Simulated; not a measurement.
Single-point calculation of SnNH2Cl

SnNH2Cl, computed with RKS wB97M-V/def2-mTZVPP.

Some settings of this run were made unusual or wrong on purpose. The geometry comes from this level: PBE0-D4/def2-TZVP. Figures and captions count atoms from 1; the log counts them from 0 in places.

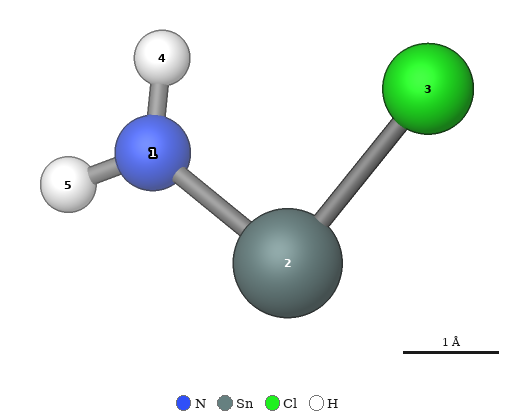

**Figure 1.** The input geometry (ball-and-stick view, seen at a tilt; atoms are numbered from 1 in the order of the input). Sticks mark near contacts.

The input
```yaml
crystal:
  periodic: [false, false, false]
  atoms:
    - {symbol: N, position_ang: [-0.543767, 0.346235, -0.405905]}
    - {symbol: Sn, position_ang: [-0.283685, -1.049767, 1.008206]}
    - {symbol: Cl, position_ang: [2.093638, -0.849413, 0.963442]}
    - {symbol: H, position_ang: [0.222429, 0.835231, -0.844996]}
    - {symbol: H, position_ang: [-1.438815, 0.644113, -0.762247]}
basis:
  gaussian: {orbitals: def2-mTZVPP, final_grid: {core_spheres: 1, valence_spheres: 1, degree: 3}}
hamiltonian: {xc: {name: wB97M-V}}
scf: {lower_state_search: full}
output: {forces: true}
```

Run as:
```bash
dft run in.yaml --threads 4 --pin off --events-out ev --progress --plain --max-ram 10444MiB
```

The program's output
```
Functional definition: wB97M-V
  name "wB97M-V"
  cite "Mardirossian & Head-Gordon, J. Chem. Phys. 144, 214110 (2016) doi:10.1063/1.4952647"
  cite "Becke, J. Chem. Phys. 107, 8554 (1997) doi:10.1063/1.475007"
  cite "Vydrov & Van Voorhis, J. Chem. Phys. 133, 244103 (2010) doi:10.1063/1.3521275"
  # Of w^i u^j: cxij and so on, Table III.
  parameter omega = 0.3/bohr
  parameter cx = 0.15
  parameter cx01 = 1.007
  parameter cx10 = 0.259
  parameter css00 = 0.443
  parameter css04 = -1.437
  parameter css10 = -4.535
  parameter css20 = -3.390
  parameter css43 = 4.278
  parameter cos00 = 1.000
  parameter cos10 = 1.358
  parameter cos20 = 2.924
  parameter cos21 = -8.812
  parameter cos60 = -1.390
  parameter cos61 = 9.142
  parameter b = 6.0
  parameter c = 0.01
  gx(w, u) = 1 - cx + cx01*u + cx10*w
  gss(w, u) = css00 + css04*u^4 + css10*w + css20*w^2 + css43*w^4*u^3
  gos(w, u) = cos00 + cos10*w + (cos20 + cos21*u)*w^2 + (cos60 + cos61*u)*w^6
  exchange = spin_sum(e_x_unif_sr(omega)*gx(b97_w, b97_u_x)) + cx*exact_x_sr(omega) + exact_x_lr(omega)
  correlation = spin_sum(e_c_pw_mod_same_spin*gss(b97_w, b97_u_same))
      + integral(e_c_pw_mod_opposite_spin*gos(b97_w_opposite, b97_u_opposite)) + vv10(b, c)
983 factors; integrals over basis functions are off by at most 9.9e-4 eV
234 factors; integrals over basis functions are off by at most 1.1e-5 eV
mean field evaluation 1: about -19871.8038 eV, gradient 5.1e1 eV
mean field evaluation 2: about -19875.1768 eV, gradient 1.7e2 eV
mean field evaluation 4: about -19907.1762 eV, gradient 5.8e1 eV
mean field evaluation 8: about -19912.8972 eV, gradient 1.6e0 eV
mean field evaluation 16: about -19912.9069 eV, gradient 4.9e-4 eV
mean field -19912.90687091 eV, -731.7858300528 hartree, gradient 9.0e-5 eV, S^2 0.000000; 0 other end points of the search recorded, 0 dependent functions left out
the calculation of the forces begins
reference -19912.90689213 eV, -731.7858308326 hartree; 24, 24 occupied and 73, 73 virtual orbitals, 983 factors
Total energy: -19912.90689213 eV, -731.7858308326 hartree
Atom 0 at    -0.543767     0.346235    -0.405905 Å, force     6.996601     1.519993    -1.054673 eV/Å
Atom 1 at    -0.283685    -1.049767     1.008206 Å, force    -2.281799     2.978573    -3.129592 eV/Å
Atom 2 at     2.093638    -0.849413     0.963442 Å, force    -5.054180     1.585437    -1.919014 eV/Å
Atom 3 at     0.222429     0.835231    -0.844996 Å, force    -6.205211    -1.359226     0.952776 eV/Å
Atom 4 at    -1.438815     0.644113    -0.762247 Å, force     6.544589    -4.724777     5.150502 eV/Å
Dipole moment:    -0.676818     0.088404    -0.132763 e Å
```

What the run reported

```tsv
quantity	value
outcome	converged
total energy	−19912.9069 eV
SCF solution under orbital rotations	stable
largest force (length of the vector)	9.575 eV/Å
dipole moment	3.34 D
hardware	4 threads of Arm Neoverse V1, 23 GiB of memory available, shared host
wall time	3.9 s (CPU time 14 s)
peak memory	0.21 GiB
```

What went wrong

The input was spoiled on purpose: grid. The run converged all the same; its numbers are those of the faulty input and shouldn't be used.
